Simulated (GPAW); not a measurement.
# The Br K edge of CsBr beside the emission into the same level

CsBr, cubic, space group Pm3̄m (No. 221); a = 4.286 Å. Nearest to the absorbing atom are eight Cs at 3.71 Å and six Br at 4.29 Å. GPAW gave the spectrum, with LDA and dipole transitions into the empty bands. The core level stays filled, so the final states are those of the ground state. Each line is drawn as a Gaussian of 2.52 eV full width that widens to 3.5 eV at 25 eV.

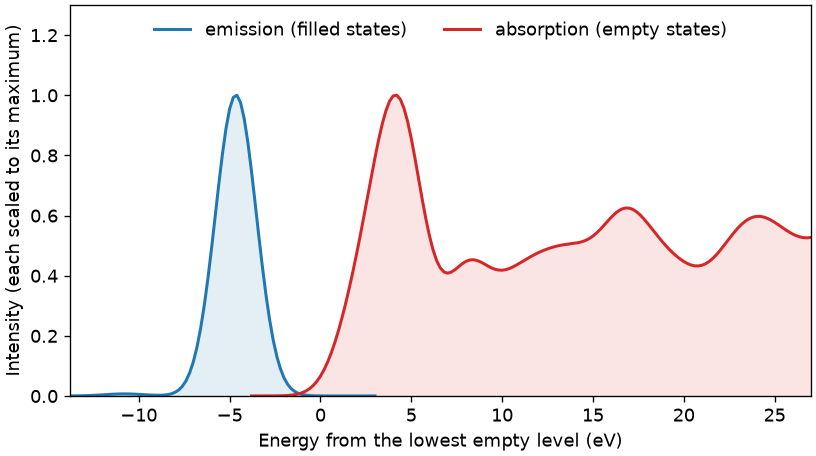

The emission is strongest 4.7 eV below the lowest empty level, the absorption 4.1 eV above it. Between them lies the band gap, 4.1 eV on the mesh used (too small, as usual with LDA). Both parts show the p character at the Br atom: emission that of the filled bands, absorption that of the empty ones. Such bands belong to the neighbours as well. The missing core hole would change the absorption, in the first few eV most of all.

Values given without a source come from calculations.

Wall times of the underlying runs (GPAW, LDA, CsBr, 2 atoms, k-mesh 6×6×6, cutoff 430 eV), all on 4 MPI ranks of Arm Neoverse V2, shared host:

| run | spectrum's k-mesh | empty bands | wall time |
| --- | --- | --- | --- |
| SCF | – | – | 3.3 s |
| core-level spectrum | 5×5×5 | 50 | 7 s |
